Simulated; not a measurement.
Single-point calculation of C₂H₄Li

The run: single-point calculation of C₂H₄Li, multiplicity 2. Method and program: UKS r2SCAN-D4/def2-TZVPP.

The geometry comes from this level: PBE0-D4/def2-TZVP.

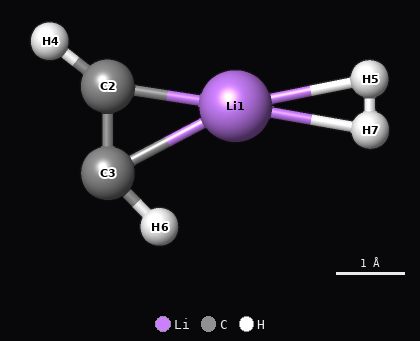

*The input geometry (ball-and-stick view, seen on its broad side; atoms are numbered from 1 in the order of the input). Sticks mark near contacts.*

Bond lengths as drawn: C–C 1.29 Å, C–H 1.09 to 1.10 Å, C–Li 1.91 to 2.13 Å, H–H 0.75 Å and H–Li 2.02 to 2.03 Å.

**Input file**
```yaml
crystal:
  periodic: [false, false, false]
  atoms:
    - {symbol: Li, position_ang: [0.559827, 0.185479, -0.194425]}
    - {symbol: C, position_ang: [-0.879091, -1.057129, -0.013907]}
    - {symbol: C, position_ang: [-1.383281, -0.067168, 0.635864]}
    - {symbol: H, position_ang: [-1.321077, -2.030797, -0.201362]}
    - {symbol: H, position_ang: [2.344420, 0.954499, -0.763788]}
    - {symbol: H, position_ang: [-1.069243, 0.951617, 0.903451]}
    - {symbol: H, position_ang: [2.056181, 1.537666, -0.382050]}
basis:
  gaussian: {orbitals: def2-TZVPP}
magnetization: {spin_polarized: true, initial_magnetization: 1}
hamiltonian: {xc: r2scan, dispersion: d4}
```

Hardware: 2 threads of Arm Neoverse V2, 23 GiB of memory available, shared host.

Run as:
```bash
dft run in.yaml --threads 2 --pin off --events-out ev --progress --plain --max-ram 4352MiB
```

**Output**
```
Functional definition: r2SCAN
  name "r2SCAN"
  cite "Furness, Kaplan, Ning, Perdew & Sun, J. Phys. Chem. Lett. 11, 8208 (2020) doi:10.1021/acs.jpclett.0c02405"
  cite "Furness, Kaplan, Ning, Perdew & Sun, J. Phys. Chem. Lett. 11, 9248 (2020) doi:10.1021/acs.jpclett.0c03077"
  parent r2scan
  parameter k0 = 0.174
  parameter k1 = 0.065
  parameter a1 = 4.9479
  exchange = r2scan_x(k0 = k0, k1 = k1, a1 = a1)
  correlation = r2scan_c
741 factors; their error is unknown
mean field evaluation 1: about -2330.4382 eV, gradient 4.1e1 eV
mean field evaluation 2: about -2281.0244 eV, gradient 8.0e1 eV
mean field evaluation 4: about -2338.7652 eV, gradient 1.2e1 eV
mean field evaluation 8: about -2339.5109 eV, gradient 2.6e-1 eV
mean field evaluation 16: about -2339.5016 eV, gradient 9.1e-4 eV
mean field -2339.50158976 eV, -85.9750976525 hartree, gradient 7.3e-5 eV, S^2 0.756454; 0 other end points of the search recorded, 0 dependent functions left out
reference -2339.50160843 eV, -85.9750983388 hartree; 10, 9 occupied and 127, 128 virtual orbitals, 741 factors
Total energy: -2339.51971199 eV, -85.9757636322 hartree
```

**Results in brief**

```tsv
quantity	value
outcome	converged
total energy	−2339.5197 eV
mean-field energy	−2339.5016 eV
dispersion energy	−0.0181 eV
⟨S²⟩	0.756
SCF solution under orbital rotations	stable
wall time	3.9 s (CPU time 7.4 s)
peak memory	0.23 GiB
```
